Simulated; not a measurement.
**O_i (6-fold void) (+1) in a 64-atom cell of LiLaO2 (P2_1/c)**

One charge state (+1) of a self-interstitial in LiLaO2 (P2_1/c), run in a cell of 64 host atoms with 1 O put in.

Method: plane-wave PAW DFT, PBEsol; relaxation and single points of a defect supercell at fixed charge in a uniform background.

### 1. The structure

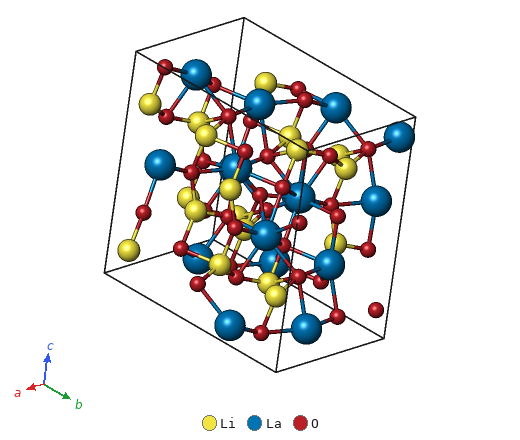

The cell as given, slightly off an axis (lithium yellow, lanthanum blue, oxygen red). Bonds to atoms that aren't drawn are left out. Some periodic images of atoms are drawn too.

The cell holds 65 atoms: 16 Li, 16 La and 33 O. Its edges and angles: a = 10.981 Å, b = 9.563 Å, c = 10.981 Å, α = 111.2°, β = 111.8°, γ = 111.1°. It derives from LiLaO2 (space group P2_1/c). Nearest the centre at fractional (0.166, 0.562, 0.500): O65 at 0.00 Å, Li5 at 2.01 Å, O61 at 2.02 Å, O34 at 2.03 Å, La22 at 2.04 Å, O46 at 2.05 Å, La17 at 2.09 Å, O43 at 2.55 Å. The cell carries charge +1.

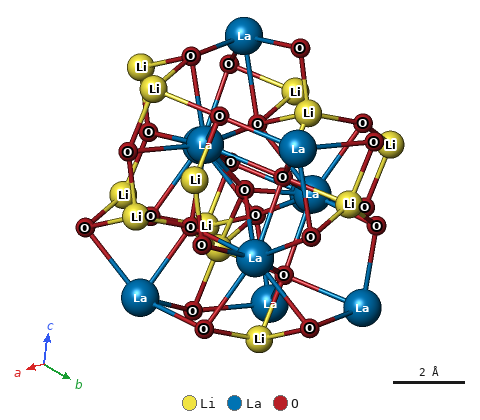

The atoms within 5 Å of the centre.

Screening for the image-charge correction: ε∞ = (4.50, 4.58, 4.51), ε0 = principal values (19.87, 20.07, 24.42), from a response run on this crystal (DFPT, PBEsol) at that run's own cell.

The cell's shortest repeat is 9.6 Å.

Spin is on, and the cell's moment is fixed at 1 μB.

### 2. Relaxation, PBEsol

Each atom starts 0.05 Å or so off its site in a random direction. Forces are taken at one point at (¼, ¼, ¼). The cell holds 1 electron fewer than the neutral one, with a uniform background that keeps it neutral on the whole. The electron count is odd, so at least one spin is unpaired; this run locks the moment at 1 μB.

Input file qp1_M1.relax/input.yaml:

```yaml
crystal:
  lattice:
    - [-7.10172383, 6.15869257, 5.67639954]
    - [4.55785073, -6.15869257, 5.72242795]
    - [7.10172383, 6.15869257, -5.67639954]
  atoms:
    - { symbol: Li, position: [0.33570452, 0.3238903, 0.34722589] }
    - { symbol: Li, position: [0.33570452, 0.8238903, 0.84722589] }
    - { symbol: Li, position: [0.83570452, 0.3238903, 0.84722589] }
    - { symbol: Li, position: [0.83570452, 0.8238903, 0.34722589] }
    - { symbol: Li, position: [0.02333559, 0.4261097, 0.26181421] }
    - { symbol: Li, position: [0.02333559, 0.9261097, 0.76181421] }
    - { symbol: Li, position: [0.52333559, 0.4261097, 0.76181421] }
    - { symbol: Li, position: [0.52333559, 0.9261097, 0.26181421] }
    - { symbol: Li, position: [0.16429548, 0.1761097, 0.65277411] }
    - { symbol: Li, position: [0.16429548, 0.6761097, 0.15277411] }
    - { symbol: Li, position: [0.66429548, 0.1761097, 0.15277411] }
    - { symbol: Li, position: [0.66429548, 0.6761097, 0.65277411] }
    - { symbol: Li, position: [0.47666441, 0.0738903, 0.73818579] }
    - { symbol: Li, position: [0.47666441, 0.5738903, 0.23818579] }
    - { symbol: Li, position: [0.97666441, 0.0738903, 0.23818579] }
    - { symbol: Li, position: [0.97666441, 0.5738903, 0.73818579] }
    - { symbol: La, position: [0.31346854, 0.49787746, 0.61403179] }
    - { symbol: La, position: [0.31346854, 0.99787746, 0.11403179] }
    - { symbol: La, position: [0.81346854, 0.49787746, 0.11403179] }
    - { symbol: La, position: [0.81346854, 0.99787746, 0.61403179] }
    - { symbol: La, position: [0.11615433, 0.25212254, 0.06559107] }
    - { symbol: La, position: [0.11615433, 0.75212254, 0.56559107] }
    - { symbol: La, position: [0.61615433, 0.25212254, 0.56559107] }
    - { symbol: La, position: [0.61615433, 0.75212254, 0.06559107] }
    - { symbol: La, position: [0.18653146, 0.00212254, 0.38596821] }
    - { symbol: La, position: [0.18653146, 0.50212254, 0.88596821] }
    - { symbol: La, position: [0.68653146, 0.00212254, 0.88596821] }
    - { symbol: La, position: [0.68653146, 0.50212254, 0.38596821] }
    - { symbol: La, position: [0.38384567, 0.24787746, 0.93440893] }
    - { symbol: La, position: [0.38384567, 0.74787746, 0.43440893] }
    - { symbol: La, position: [0.88384567, 0.24787746, 0.43440893] }
    - { symbol: La, position: [0.88384567, 0.74787746, 0.93440893] }
    - { symbol: O, position: [0.12729314, 0.05250471, 0.16469353] }
    - { symbol: O, position: [0.12729314, 0.55250471, 0.66469353] }
    - { symbol: O, position: [0.62729314, 0.05250471, 0.66469353] }
    - { symbol: O, position: [0.62729314, 0.55250471, 0.16469353] }
    - { symbol: O, position: [0.11218881, 0.19749529, 0.82478842] }
    - { symbol: O, position: [0.11218881, 0.69749529, 0.32478842] }
    - { symbol: O, position: [0.61218881, 0.19749529, 0.32478842] }
    - { symbol: O, position: [0.61218881, 0.69749529, 0.82478842] }
    - { symbol: O, position: [0.37270686, 0.44749529, 0.83530647] }
    - { symbol: O, position: [0.37270686, 0.94749529, 0.33530647] }
    - { symbol: O, position: [0.87270686, 0.44749529, 0.33530647] }
    - { symbol: O, position: [0.87270686, 0.94749529, 0.83530647] }
    - { symbol: O, position: [0.38781119, 0.30250471, 0.17521158] }
    - { symbol: O, position: [0.38781119, 0.80250471, 0.67521158] }
    - { symbol: O, position: [0.88781119, 0.30250471, 0.67521158] }
    - { symbol: O, position: [0.88781119, 0.80250471, 0.17521158] }
    - { symbol: O, position: [0.08328271, 0.18499896, 0.47130777] }
    - { symbol: O, position: [0.08328271, 0.68499896, 0.97130777] }
    - { symbol: O, position: [0.58328271, 0.18499896, 0.97130777] }
    - { symbol: O, position: [0.58328271, 0.68499896, 0.47130777] }
    - { symbol: O, position: [0.28630881, 0.06500104, 0.64828375] }
    - { symbol: O, position: [0.28630881, 0.56500104, 0.14828375] }
    - { symbol: O, position: [0.78630881, 0.06500104, 0.14828375] }
    - { symbol: O, position: [0.78630881, 0.56500104, 0.64828375] }
    - { symbol: O, position: [0.41671729, 0.31500104, 0.52869223] }
    - { symbol: O, position: [0.41671729, 0.81500104, 0.02869223] }
    - { symbol: O, position: [0.91671729, 0.31500104, 0.02869223] }
    - { symbol: O, position: [0.91671729, 0.81500104, 0.52869223] }
    - { symbol: O, position: [0.21369119, 0.43499896, 0.35171625] }
    - { symbol: O, position: [0.21369119, 0.93499896, 0.85171625] }
    - { symbol: O, position: [0.71369119, 0.43499896, 0.85171625] }
    - { symbol: O, position: [0.71369119, 0.93499896, 0.35171625] }
  supercell: [1, 1, 1]
  defects:
    - { interstitial: { symbol: O, position: [0.165651, 0.562447, 0.500362] } }
total_charge: 1
basis:
  ecutwfc: 420
  xc_grid: 2
hamiltonian:
  xc: pbesol
kpoints:
  mp_grid: { grid: [1, 1, 1], shift: [0.25, 0.25, 0.25] }
magnetization:
  spin_polarized: true
  initial_magnetization: 1
  spin_locking: { lock_magnetization: hard }
scf:
  occupations: { method: fixed }
  max_iter: 80
output:
  forces: true
  charged_corrections:
    epsilon: [4.5, 4.58, 4.51]
    static_epsilon: [[20.94, 0.0, 1.74], [0.0, 19.87, 0.0], [1.74, 0.0, 23.55]]
relax:
  f_tol: 0.02
  max_steps: 80
  random_displacement: { amplitude: 0.05, seed: 2185 }
checkpoint:
  write: "../qp1_M1.relax.run"
  compress: false
  write_wavefunctions: true
  write_every: 100000
```

Launch:

```console
dft run input.yaml --threads 4 --pin off --max-ram 7536MiB --backend cpu --events-out ev --progress --plain --runs-dir out
```

Numbers of over 12 decimals in the logs are rounded to 6 here.

The log of the run:

```text
[... repeated set-up lines and file paths are left out, and long positions are rounded to six places ...]
Engine: dft, aarch64-unknown-linux-gnu
Pseudopotentials: kind: paw
Pseudopotential: Li, paw, valence charge 3, recommended cutoff 420 eV (normal), Li.paw
Pseudopotential: La, paw, valence charge 11, recommended cutoff 420 eV (normal), La.paw
Pseudopotential: O, paw, valence charge 6, recommended cutoff 420 eV (normal), O.paw
Functional definition: PBEsol
  exchange = pbesol_x
  correlation = pbesol_c
Crystal: 65 atoms, lattice volume = 819.245 Å³
Basis set: ecut = 420 eV, 16015 PW (Γ), exchange–correlation on 150×128×150 points (8 copies of the dense FFT grid, shifted against one another)
Bands: 276, of which v1, the nominal top of the filled ones, is band 211 counted from 1 (210 counted from 0)
Symmetry: 1 space group operations
k-points: 1
Non-local potential: Li, projectors of the file, l = 0: 3, l = 1: 2, l = 2: 1
Non-local potential: La, projectors of the file, l = 0: 3, l = 1: 2, l = 2: 2, l = 3: 3
Non-local potential: O, projectors of the file, l = 0: 2, l = 1: 2, l = 2: 1
PAW form: soft (Blöchl's): semilocal exchange-correlation on the pseudo side does not see the compensation charge
PAW frozen core: La, regenerated for the run's functional, and the local potential with it (the file was generated under x = pbe(κ = 0.804, μ = 0.219515), c = pbe(β = 0.066725))
PAW frozen core: O, regenerated for the run's functional, and the local potential with it (the file was generated under x = pbe(κ = 0.804, μ = 0.219515), c = pbe(β = 0.066725))
PAW one-centre angular grid: Li, 110 points (default); XC on 64 Gauss nodes
PAW one-centre angular grid: La, 590 points (default); XC on 64 Gauss nodes
PAW one-centre angular grid: O, 110 points (default); XC on 64 Gauss nodes
Initial density: superposition of atomic densities (chi_scale 0.1, normalization cell, long waves kept (reshape's long-wave potential 0.20 eV rms))
Starting moments: Σ|m| = 1 μB on 65 of 65 sites
Initial wavefunctions: pseudopotential atomic-orbital guess
Functional: x = pbesol(κ = 0.804, μ = 0.123457), c = pbesol(β = 0.046)
SCF iter   1: F=—  HF=-120450.134439 eV  |F-HF|=—  |Δ(HF+E_count)|=         —  Δρ=3.88e-2 (↑3.43e-2 ↓3.88e-2)  dr2=5.86e1  dr2_m=3.06e-1  M=1.000 μB ∫|m|=1.050 μB  β_m=0.30  ethr=3.10e-3  ⟨swp⟩=5.0  Hψ=1816  notcnv=0  defer=124
preconditioner: auto → Resta (q_TF=auto, 2.442 Å⁻¹)  ε∞=6.0  [insulator: Δε(μ)=0.903 eV  Ē_g=10.929 eV  n_scr=206 (ndim 8)  ℏωp=24.5 eV  f_vac=0.000  ε∞_Penn≈6.0]
spin=Collinear: Resta preconditioning applied to the charge; magnetization (m = ρ↑ − ρ↓) channel mixes plain (no charge-response kernel on spin).
SCF iter   2: F=—  HF=-120441.535437 eV  |F-HF|=—  |Δ(HF+E_count)|=    8.60e0  Δρ=1.85e-2 (↑1.68e-2 ↓1.85e-2)  dr2=1.37e1  dr2_m=2.21e-1  M=1.000 μB ∫|m|=1.055 μB  β_m=0.39  ethr=3.10e-3  ⟨swp⟩=4.5  Hψ=1529  notcnv=0  defer=124
SCF iter   3: F=—  HF=-120439.875143 eV  |F-HF|=—  |Δ(HF+E_count)|=    1.66e0  Δρ=9.84e-3 (↑9.84e-3 ↓9.72e-3)  dr2=3.85e0  dr2_m=3.73e-2  M=1.000 μB ∫|m|=1.068 μB  β_m=0.59  ethr=3.10e-3  ⟨swp⟩=4.0  Hψ=792  notcnv=0  defer=125
SCF iter   4: F=—  HF=-120439.715666 eV  |F-HF|=—  |Δ(HF+E_count)|=   1.59e-1  Δρ=9.26e-3 (↑8.43e-3 ↓9.26e-3)  dr2=2.95e0  dr2_m=2.07e-2  M=1.000 μB ∫|m|=1.126 μB  β_m=0.48  ethr=9.14e-4  ⟨swp⟩=5.0  Hψ=959  notcnv=0  defer=125
SCF iter   5: F=—  HF=-120439.461021 eV  |F-HF|=—  |Δ(HF+E_count)|=   2.55e-1  Δρ=3.57e-3 (↑3.57e-3 ↓3.44e-3)  dr2=4.50e-1  dr2_m=2.20e-3  M=1.000 μB ∫|m|=1.148 μB  β_m=0.51  ethr=7.01e-4  ⟨swp⟩=4.0  Hψ=863  notcnv=0  defer=127
SCF iter   6: F=—  HF=-120439.450720 eV  |F-HF|=—  |Δ(HF+E_count)|=   1.03e-2  Δρ=2.32e-3 (↑1.81e-3 ↓2.32e-3)  dr2=1.61e-1  dr2_m=3.77e-3  M=1.000 μB ∫|m|=1.154 μB  β_m=0.50  ethr=1.07e-4  ⟨swp⟩=3.0  Hψ=865  notcnv=0  defer=127
SCF iter   7: F=—  HF=-120439.454597 eV  |F-HF|=—  |Δ(HF+E_count)|=   3.88e-3  Δρ=1.19e-3 (↑8.66e-4 ↓1.19e-3)  dr2=4.22e-2  dr2_m=7.16e-4  M=1.000 μB ∫|m|=1.159 μB  β_m=0.51  ethr=3.82e-5  ⟨swp⟩=4.0  Hψ=796  notcnv=0  defer=127
SCF iter   8: F=—  HF=-120439.453417 eV  |F-HF|=—  |Δ(HF+E_count)|=   1.18e-3  Δρ=5.13e-4 (↑3.95e-4 ↓5.13e-4)  dr2=7.33e-3  dr2_m=1.13e-4  M=1.000 μB ∫|m|=1.162 μB  β_m=0.50  ethr=1.00e-5  ⟨swp⟩=3.5  Hψ=864  notcnv=0  defer=127
SCF iter   9: F=—  HF=-120439.453897 eV  |F-HF|=—  |Δ(HF+E_count)|=   4.80e-4  Δρ=2.21e-4 (↑1.83e-4 ↓2.21e-4)  dr2=1.40e-3  dr2_m=3.00e-5  M=1.000 μB ∫|m|=1.163 μB  β_m=0.61  ethr=1.74e-6  ⟨swp⟩=2.0  Hψ=876  notcnv=0  defer=127
SCF iter  10: F=—  HF=-120439.454381 eV  |F-HF|=—  |Δ(HF+E_count)|=   4.84e-4  Δρ=1.55e-4 (↑1.31e-4 ↓1.55e-4)  dr2=7.29e-4  dr2_m=9.94e-6  M=1.000 μB ∫|m|=1.164 μB  β_m=0.53  ethr=3.34e-7  ⟨swp⟩=2.0  Hψ=783  notcnv=0  defer=127
SCF iter  11: F=—  HF=-120439.454336 eV  |F-HF|=—  |Δ(HF+E_count)|=   4.47e-5  Δρ=4.06e-5 (↑4.06e-5 ↓3.85e-5)  dr2=4.08e-5  dr2_m=3.41e-6  M=1.000 μB ∫|m|=1.164 μB  β_m=0.69  ethr=1.73e-7  ⟨swp⟩=2.0  Hψ=620  notcnv=0  defer=127
SCF iter  12: F=—  HF=-120439.454356 eV  |F-HF|=—  |Δ(HF+E_count)|=   1.97e-5  Δρ=4.26e-5 (↑3.11e-5 ↓4.26e-5)  dr2=3.50e-5  dr2_m=2.62e-6  M=1.000 μB ∫|m|=1.164 μB  β_m=0.62  ethr=2.38e-9  ⟨swp⟩=4.0  Hψ=1754  notcnv=0
[...]
relax step  13: F+E_penalty+E_count = -120443.57811997 eV  Δ(F+E_penalty+E_count) = -4.131e-2 eV  max|allowed force component| = 6.403e-2 eV/Å  Δτ_max = 0.0972 Å  (12 SCF iters, accepted)
relax step  14: F+E_penalty+E_count = -120443.57906654 eV  Δ(F+E_penalty+E_count) = -9.466e-4 eV  max|allowed force component| = 7.454e-2 eV/Å  Δτ_max = 0.1000 Å  (13 SCF iters, accepted)
relax step  15: F+E_penalty+E_count = -120443.58263747 eV  Δ(F+E_penalty+E_count) = -3.571e-3 eV  max|allowed force component| = 3.196e-2 eV/Å  Δτ_max = 0.0511 Å  (11 SCF iters, accepted)
relax step  16: F+E_penalty+E_count = -120443.58298194 eV  Δ(F+E_penalty+E_count) = -3.445e-4 eV  max|allowed force component| = 3.405e-2 eV/Å  Δτ_max = 0.0629 Å  (13 SCF iters, accepted)
[...]
relax step  17: F+E_penalty+E_count = -120443.58364983 eV  Δ(F+E_penalty+E_count) = -6.679e-4 eV  max|allowed force component| = 1.377e-2 eV/Å  Δτ_max = 0.0158 Å  (9 SCF iters, accepted)
NSCF: frozen V_eff on 1 k-points
the band table was solved once a step of the walk had ended and its energy, with any forces and stress, was formed, with the checks that follow a solve (2835 applications of the Hamiltonian). They found nothing against the state; [...]
SCF converged after 9 iterations
Stability checked in part: among states of this total moment the steps that led to this state did not find it unstable. No probe was made; neither looks for a lower state of another moment (fixed_total_moment; see scf.lower_state_search)
Magnetization: 1.0000 μB (211.0000 up, 210.0000 down)
Absolute magnetization: 1.1278 μB (∫|ρ↑−ρ↓|, with the PAW one-centre terms)
Spin contamination: 0.0016 ħ² per cell (⟨S²⟩ above its minimum at these occupations)
Per-site moments (μB) at R_I (Å): [(0.00137442, 0.772777), (-3.5515324698411626e-5, 0.783843), (3.196952729820124e-5, 0.779602), [... 62 left out ...]
Free energy (F): -120443.583650 eV
Harris-Foulkes:  -120443.583650 eV  (|F-HF|=7.29e-9)
Internal energy: -120443.583650 eV  (E = F + TS)
E sigma→0 (E₀):  -120443.583650 eV
Fermi energy:    8.651033 (↑ 8.643525, ↓ 8.651033) eV
--- Per-component energies (eV) ---
  E_band       = -1247.824231
  E_kinetic    = 9234.184063
  E_local      = -16322.556079  (includes V_loc(G=0)·N_el)
  E_nonlocal   = 2631.977058
  E_hartree    = 5664.878699
  E_xc         = -4823.755828
  E_vxc        = -5709.204877  (∫ρ·V_xc dr)
  E_paw        = -90605.436574  (= ΣΔE_a)
  E_vpaw       = -2412.068091  (= ΣTr[D̂ρ^β])
  E_aug_tail   = 0.079638  (compensation charges beyond the density's cutoff)
  E_ewald      = -26226.831278
  E_core_change = 3.876652  (= ΣΔE_core)
  E_smearing   = -0.000000  (= −TS)
  E_closure    = 0.000000  (closes the sum)
  E_deformation_potential = 20.743310  (in the stress; not in F)
  Σ components = -120443.583650   (vs F -120443.583650, Δ=0.00e0)
--- Forces (eV/Å), atoms counted from 1 ---
  atom   1  Li    -0.00206063    -0.00537319     0.00263745
  atom   2  Li     0.00170564    -0.00610672     0.00212427
  [... 2 atoms left out ...]
  atom   5  Li     0.00365954    -0.00075284     0.00061186
  [... 11 atoms left out ...]
  atom  17  La     0.00080130    -0.00157405     0.01376579
  [... 4 atoms left out ...]
  atom  22  La     0.00236683    -0.00725869    -0.00467397
  [... 7 atoms left out ...]
  atom  30  La    -0.00735718     0.00343965     0.00198187
  [... 3 atoms left out ...]
  atom  34  O     -0.00562177     0.00566237    -0.00216889
  [... 3 atoms left out ...]
  atom  38  O     -0.00087395     0.00550257     0.00031430
  [... 4 atoms left out ...]
  atom  43  O     -0.00649223     0.00274441    -0.00253389
  [... 2 atoms left out ...]
  atom  46  O     -0.00162378    -0.00452402     0.00355016
  [... 14 atoms left out ...]
  atom  61  O      0.00478437    -0.00116100    -0.00525578
  [... 3 atoms left out ...]
  atom  65  O     -0.00323230    -0.00002939     0.00601535
  max |Σ_I F_I| component: 5.42e-5 eV/Å
--- Charged-cell corrections in eV (Makov–Payne, q = +1.000 e, ε = [[20.940, 0.000, 1.740], [0.000, 19.870, 0.000], [1.740, 0.000, 23.550]]) ---
  F (periodic)     = -120443.583650  (uncorrected; the corrections below are reported, never added to it)
  E_corr1          = +0.103348  (monopole, q²α_M/2ε̄L, of the cell on which ε is isotropic)
  F Makov-Payne    = -120443.480302  (F + E_corr1; no measured alignment; for a localised charge, not one spread in a band: unchecked)
  no potential alignment in this run, which stands beside a crystal: run the host's input off dft write-host-input, and read the two finished runs by dft place-levels (neither reads a slab, a wire or a sheet, whose cell leaves a vacuum)
--- Band table (eV) ---
  k-point 0 ↑: bands = ["-33.9717", "-33.8606", "-33.8563", "-33.8530", [... 268 left out ...] "14.1678", "14.1787", "14.1855", "14.1890"]
  k-point 0 ↓: bands = ["-33.9703", "-33.8604", "-33.8565", "-33.8533", [... 268 left out ...] "14.1698", "14.1800", "14.1879", "14.1905"]
--- Relaxed structure (17 steps of the walk, 16 accepted, 0 SCFs on fresh bases) ---
  F+E_penalty+E_count = -120443.58364983 eV   max|allowed force component| = 1.377e-2 eV/Å
  atoms:
    - { symbol: Li, position: [0.348213, 0.313432, 0.346970] }
    - { symbol: Li, position: [0.333660, 0.825492, 0.847719] }
    [... 2 atoms left out ...]
    - { symbol: Li, position: [-0.075085, 0.320139, 0.208478] }
    [... 11 atoms left out ...]
    - { symbol: La, position: [0.318698, 0.498873, 0.630432] }
    [... 4 atoms left out ...]
    - { symbol: La, position: [0.119356, 0.746344, 0.560156] }
    [... 7 atoms left out ...]
    - { symbol: La, position: [0.387677, 0.765283, 0.438170] }
    [... 3 atoms left out ...]
    - { symbol: O, position: [0.129818, 0.557703, 0.673696] }
    [... 3 atoms left out ...]
    - { symbol: O, position: [0.116861, 0.715503, 0.326226] }
    [... 4 atoms left out ...]
    - { symbol: O, position: [0.867263, 0.450234, 0.333580] }
    [... 2 atoms left out ...]
    - { symbol: O, position: [0.387247, 0.799489, 0.673925] }
    [... 14 atoms left out ...]
    - { symbol: O, position: [0.260174, 0.448600, 0.368544] }
    [... 3 atoms left out ...]
    - { symbol: O, position: [0.129384, 0.429965, 0.370455] }
```

It took 7.6 min on 4 threads of Arm Neoverse V2, shared host; peak memory 2.7 GiB; 30 min of CPU time.

Step by step:

| step | energy less that of the first step (eV) | largest force component (eV/Å) |
| --- | --- | --- |
| 1 | 0.0000 | 4.8847 |
| 2 | -1.8895 | 2.1162 |
| 3 | -2.5475 | 1.7160 |
| 4 | -2.9791 | 1.5933 |
| 5 | -3.3758 | 1.6484 |
| 6 | -3.5240 | 2.0528 |
| 7 | -3.6617 | 0.5645 |
| 8 | -3.7601 | 0.4431 |
| 9 | -3.8646 | 0.6209 |
| 10 | -3.9313 | 0.7146 |
| 11 | -4.0825 | 0.3348 |
| 12 | -4.0671 | 0.6358 |
| 13 | -4.1238 | 0.0640 |
| 14 | -4.1247 | 0.0745 |
| 15 | -4.1283 | 0.0320 |
| 16 | -4.1286 | 0.0340 |
| 17 | -4.1293 | 0.0138 |

Relaxation step 12 was tried and not accepted.

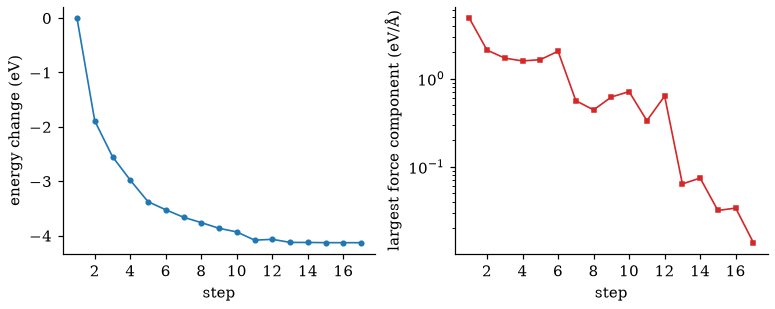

Energy and largest force along the relaxation.

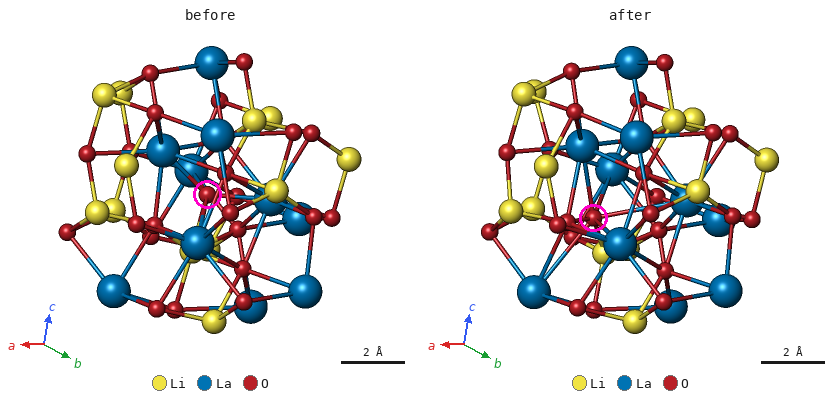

Before and after: the atoms that start within 5 Å of the centre. O65, which moves most, is ringed if it is among them.

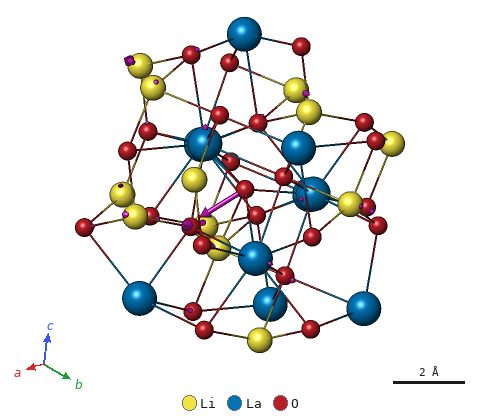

Displacements in the relaxation from the typed sites near the centre, scaled, the mean shift taken out; the longest in the cell stands for 1.30 Å.

The atoms that moved most (Å, from the sites as typed, ahead of the random displacement, the mean shift of all atoms taken out):

| atom | dx | dy | dz | length |
| --- | --- | --- | --- | --- |
| O65 | -1.269 | -0.201 | -0.227 | 1.305 |
| Li5 | -0.163 | -0.276 | -0.863 | 0.920 |
| Li9 | -0.102 | -0.008 | -0.419 | 0.431 |
| O61 | -0.149 | 0.312 | 0.246 | 0.424 |
| Li16 | 0.082 | -0.007 | 0.198 | 0.215 |
| Li1 | -0.138 | 0.146 | 0.012 | 0.201 |
| La17 | 0.084 | 0.133 | -0.058 | 0.168 |
| Li11 | 0.024 | -0.045 | -0.143 | 0.151 |

The largest force component ends at 0.0138 eV/Å, within the tolerance of 0.02 eV/Å. The energy fell by 4.13 eV, counted from the randomly displaced start.

Neighbours of O65 at the end:

| atom | distance (Å) |
| --- | --- |
| O61 | 1.391 |
| Li5 | 1.815 |
| La17 | 2.481 |
| Li15 | 2.694 |
| O43 | 2.843 |
| O49 | 2.975 |
| O46 | 2.979 |
| O38 | 2.982 |
| La30 | 3.006 |

Among the atoms that came to bonding distance: O61–O65 1.39 Å (from 2.02).

(Part 1 of 2 ends here.)

[Logs are printed without paths, hosts, clocks, repeated set-up lines and the standing remarks that a program may print on its own settings, such as how far it seeks lower states.]

[Hosts, paths, dates, database ids (printed as entryN), source tags and the programs' standing remarks are cut or masked in the printed files.]

[A defect's name tells the site on which it was built; relaxed atoms can leave that site.]

[For some hosts the program warned that the k-mesh of the response run may be too coarse for force constants and the static dielectric constant; such warnings are not shown here.]
